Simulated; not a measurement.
# Charge state +1 of Li_i (6-fold void) in LiLaO2 (P2_1/c), part 2 of 2

Aim: the structure, spin and electronic states of Li_i (6-fold void) in LiLaO2 (P2_1/c) with charge +1. The model is a cell of 64 host atoms with 1 Li put in.

Plane-wave PAW DFT, PBEsol; relaxation and single points of a defect supercell at fixed charge in a uniform background.

So far: The structure; Relaxing the atoms, PBEsol.

## 3. Single point on the relaxed structure

Level of this step: plane-wave PAW DFT, PBEsol; single point of a charged defect supercell on the structure relaxed with PBEsol.

Defect states can disperse in a cell of this size, so the energy is taken again at a 2×2×2 shifted mesh, on the relaxed structure. This run also reports how far each state near the gap is spread.

The sampling is now a 2×2×2 shifted mesh.

Input file qp1.point/input.yaml:

```yaml
crystal:
  checkpoint: "../qp1.relax.run"
  host: checkpoint
total_charge: 1
basis:
  ecutwfc: 420
  xc_grid: 2
hamiltonian:
  xc: pbesol
kpoints:
  mp_grid: { grid: [2, 2, 2], shift: [0.5, 0.5, 0.5] }
scf:
  occupations: { method: fermi_dirac, width: 0.01 }
  max_iter: 100
output:
  forces: true
  eigenvalues: true
  charged_corrections:
    epsilon: [4.5, 4.58, 4.51]
    static_epsilon: [[20.94, 0.0, 1.74], [0.0, 19.87, 0.0], [1.74, 0.0, 23.55]]
    defect_position: [0.165651, 0.562447, 0.500362]
  eigenstates: { localisation: true }
  populations: true
  band_densities: [{ bands: [v1, v1] }, { bands: [c1, c1] }]
  write_density: true
  write_potential: true
  volumetric_format: npy
checkpoint:
  read: "../qp1.relax.run"
  write: "../qp1.point.run"
  compress: false
  write_wavefunctions: false
  write_every: 100000
```

On the command line:

```bash
$ dft run input.yaml --threads 4 --pin off --max-ram 7536MiB --backend cpu --events-out ev --progress --plain --runs-dir out
```

Numbers of over 12 decimals in the logs are rounded to 6 here.

Output:

```text
[...]
crystal.checkpoint: the structure is that of <dir>, a `relax` run, at its step 27: its result, under pbesol at a charge of 1 e; 65 atoms read, 0 with a starting moment; crystal.structure_sha256 for this input is
La: projections on atomic orbitals take those of the free atom [Kr 4d10] 4f0 5s2 5p6 5d1 6s2, of charge +0.00 (hamiltonian.pseudopotentials.projection_atoms); the dataset's partial waves leave at most 1.9e-5 of an orbital's norm unspanned inside its sphere
[...]
Crystal: 65 atoms, lattice volume = 819.245 Å³
Basis set: ecut = 420 eV, 16015 PW (Γ), exchange–correlation on 150×128×150 points (8 copies of the dense FFT grid, shifted against one another)
Bands: 274, of which v1, the nominal top of the filled ones, is band 209 counted from 1 (208 counted from 0)
Symmetry: 1 space group operations
[...]
k-points: 4 of 8 (time reversal used)
[...]
Stability of the state it starts from, as read at its close in the unpolarized treatment: not read negative (Ritz values of 1 − χ₀K, real part plus size of imaginary part, from 1.0 to 1.3, by its mixing steps under no symmetry)
[...]
iter 1 solved again at ethr=1.38e-7 eV; its pass at ethr=3.10e-3 eV (dr2=5.78e-4 eV) is discarded
[...]
SCF iter   6: F=-120090.870042 eV  HF=-120090.870042 eV  |F-HF|=1.15e-9  |Δ(HF+E_count)|=   3.91e-8  Δρ=7.79e-7  dr2=6.61e-9  ethr=2.39e-11  ⟨swp⟩=16.2  Hψ=7982  notcnv=0
SCF 1 converged in 6 iterations: F = -120090.870042 eV  dr2 = 6.61e-9
[...]
SCF converged after 6 iterations
Free energy (F): -120090.870042 eV
[...]
Internal energy: -120090.870042 eV  (E = F + TS)
E sigma→0 (E₀):  -120090.870042 eV
Fermi energy:    10.647112 eV
[...]
--- Forces (eV/Å), atoms counted from 1 ---
  atom   1  Li     0.00138187     0.00088895    -0.00071185
  atom   2  Li    -0.00098555     0.00147600     0.00099370
  [... 14 atoms left out ...]
  atom  17  La     0.00018674    -0.00400231    -0.00504795
  [... 4 atoms left out ...]
  atom  22  La     0.00123679    -0.00702551     0.00011155
  [... 7 atoms left out ...]
  atom  30  La    -0.00217431     0.00316157    -0.00494733
  [... 3 atoms left out ...]
  atom  34  O      0.00350006    -0.00171624     0.00309011
  [... 3 atoms left out ...]
  atom  38  O     -0.00073660    -0.00287798    -0.00292913
  [... 4 atoms left out ...]
  atom  43  O     -0.00278518     0.00847776    -0.00057914
  [... 2 atoms left out ...]
  atom  46  O      0.00152302     0.00539781     0.00091918
  [... 14 atoms left out ...]
  atom  61  O     -0.00019136    -0.00257660    -0.00109929
  [... 3 atoms left out ...]
  atom  65  Li     0.00095217    -0.00058829    -0.00033038
  max |Σ_I F_I| component: 1.11e-5 eV/Å
--- Charged-cell corrections in eV (Makov–Payne, q = +1.000 e, ε = [4.500, 4.580, 4.510] of the electrons, [[20.940, 0.000, 1.740], [0.000, 19.870, 0.000], [1.740, 0.000, 23.550]] with the ions) ---
[...]
F Makov-Payne    = n/a  (the rows are of the electrons' constant alone; dft place-levels tells what screens the charge)
[...]
--- Band table (eV) ---
[...]
[... further k-points left out ...]
--- Löwdin populations: 65 sites ---
  site symbol       q [e]
     0     Li      2.2578
     1     Li      2.2552
  [... 14 atoms left out ...]
    16     La     10.2091
  [... 4 atoms left out ...]
    21     La     10.2141
  [... 7 atoms left out ...]
    29     La     10.2356
  [... 3 atoms left out ...]
    33      O      6.6829
  [... 3 atoms left out ...]
    37      O      6.6787
  [... 4 atoms left out ...]
    42      O      6.6883
  [... 2 atoms left out ...]
    45      O      6.5714
  [... 14 atoms left out ...]
    60      O      6.7107
  [... 3 atoms left out ...]
    64     Li      2.2536
  spilling = 0.004559 (of n_electrons = 418.000000)
--- Band densities, each state counted as filled ---
  window                                       electrons  max residual (eV)  cut levels
  bands: [v1, v1]                               2.000000             1.2e-9           0
  bands: [c1, c1]                               2.000000             1.2e-4           0
```

The job ended after 64 s (4 threads of Arm Neoverse V2, shared host; peak memory 4.2 GiB).

Under PBEsol at a 2×2×2 shifted mesh the largest force component on this structure is 0.01 eV/Å.

From eigenstates.tsv, first k-point; energies on the run's zero. The participation number counts the atoms that a state is spread over, of 65; bands count from 0.

```csv
spin,band,energy (eV),occupation,participation,largest share on,share
both,203,8.409,2.00,30.7,O61,0.07
both,204,8.452,2.00,30.7,O54,0.06
both,205,8.484,2.00,29.0,O53,0.09
both,206,8.498,2.00,31.3,O57,0.07
both,207,8.597,2.00,27.3,O51,0.08
both,208,8.613,2.00,29.1,O47,0.07
both,209,12.693,0.00,40.8,La19,0.05
both,210,12.772,0.00,41.6,La28,0.05
both,211,12.806,0.00,36.3,La25,0.07
both,212,12.841,0.00,36.4,La23,0.06
both,213,12.931,0.00,39.6,La20,0.05
```

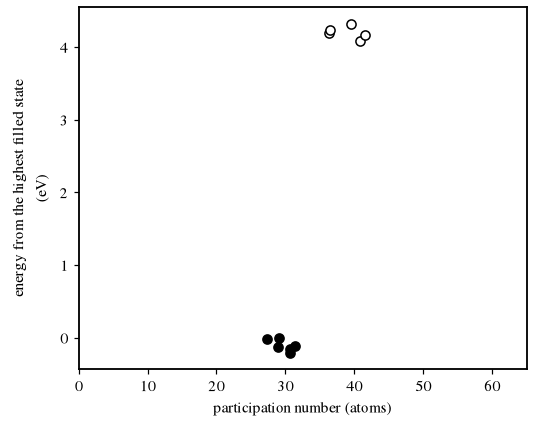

States next to the filling edge at the first k-point: energy against spread. Filled marks are occupied, open marks empty.

Under PBEsol at the first k-point of a 2×2×2 shifted mesh, the highest filled state is spread over 29 of 65 atoms, and the lowest empty one, 4.08 eV above it, is spread over 41 of 65 atoms.

Valence electrons by atom (Löwdin), nearest atoms first, with the excess over far atoms of the same element, which can also hold differences between inequivalent host sites (the log counts sites from 0):

```csv
atom,distance from the centre (Å),electrons,excess
Li65,1.91,2.254,-0.002
O46,2.02,6.571,-0.100
O61,2.04,6.711,0.039
La22,2.07,10.214,0.002
O34,2.07,6.683,0.011
La17,2.10,10.209,-0.003
O43,2.35,6.688,0.016
O38,2.77,6.679,0.007
```

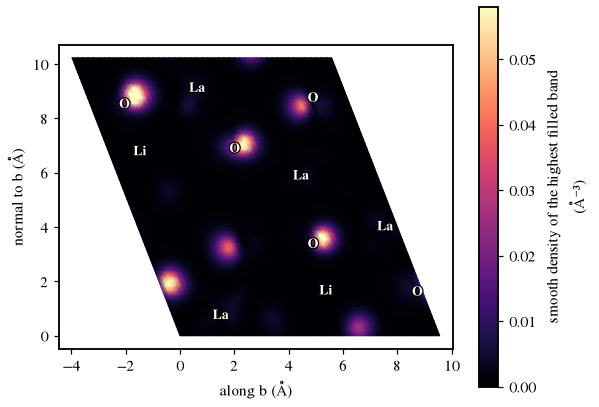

Smooth density of the highest filled band in the bc plane at fractional x = 0.166, through the centre, with atoms of Li and La and O within 0.45 Å of it.

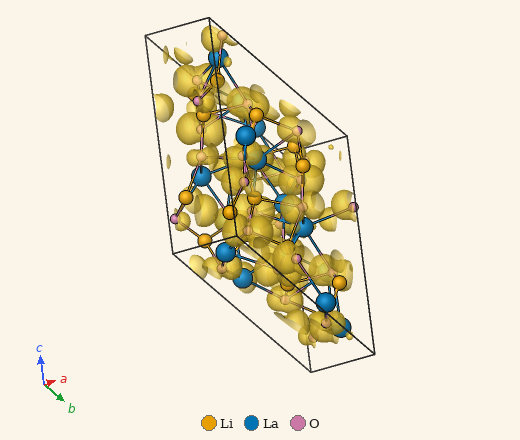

Surface of smooth density of the highest filled band = 0.0059 Å⁻³, which holds about 70 % of the integral of its size.

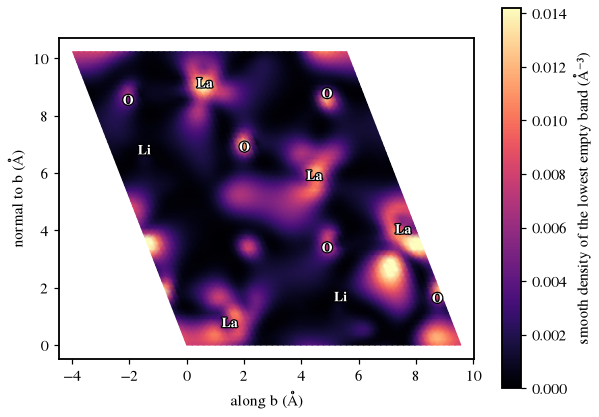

Smooth density of the lowest empty band in the bc plane at fractional x = 0.166, through the centre, with atoms of Li and La and O within 0.45 Å of it.

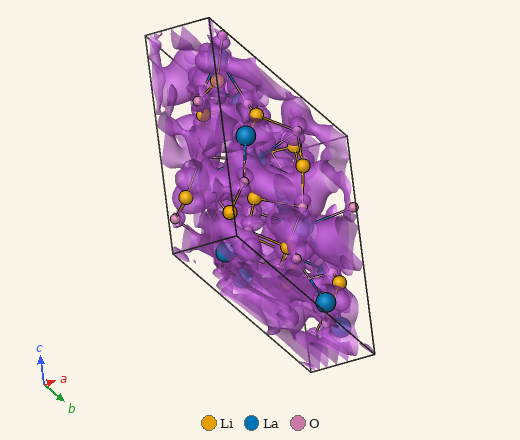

Surface of smooth density of the lowest empty band = 0.0029 Å⁻³, which holds about 70 % of the integral of its size.

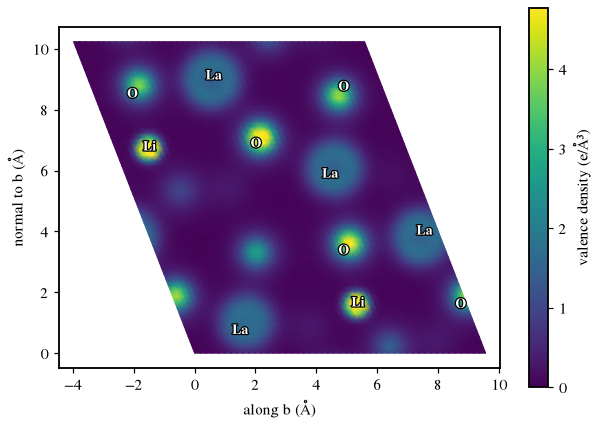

Valence density in the bc plane at fractional x = 0.166, through the centre, with atoms of Li and La and O within 0.45 Å of it. It is the smooth field of the valence electrons, not physical close to the nuclei.

## 4. What came out

```
charge                                                                 : +1
total moment                                                           : none, the run has no spin polarisation
energy gained in the first finished relaxation of this state as set up : 4.38 eV, from the start as set up
largest displacement from the places given at the start                : 1.90 Å
neighbours of Li65                                                     : O 1.86, O 1.92, O 1.94, O 2.15, Li 2.20, La 2.83 Å
highest filled state at the first k-point                              : spread over 29 of 65 atoms
lowest empty state at the first k-point                                : 4.08 eV above it, spread over 41 of 65 atoms
```

At charge +1 the cell relaxes by 4.38 eV from its start (a figure that depends in part on that start) in its first finished relaxation; after the last one (PBEsol) atoms stand up to 1.90 Å from the places given at the start; at the first k-point the highest filled state is spread over 29 of 65 atoms and the lowest empty one lies 4.08 eV above it. The energy fell by 4.383 eV from the randomly displaced start; against the sites as typed, Li65 ends farthest off, by 1.90 Å, once the mean shift is taken out. Li65 ends 1.91 Å from where it was put, so the defect's name tells the start alone. Limits: PBEsol makes the gap too small and tends to spread out bound carriers; spin–orbit coupling, which can matter with heavy atoms, is left out.

[Logs are printed without paths, hosts, clocks, repeated set-up lines and the standing remarks that a program may print on its own settings, such as how far it seeks lower states.]

[Hosts, paths, dates, database ids (printed as entryN), source tags and the programs' standing remarks are cut or masked in the printed files.]

[A defect's name tells the site on which it was built; relaxed atoms can leave that site.]

[For some hosts the program warned that the k-mesh of the response run may be too coarse for force constants and the static dielectric constant; such warnings are not shown here.]
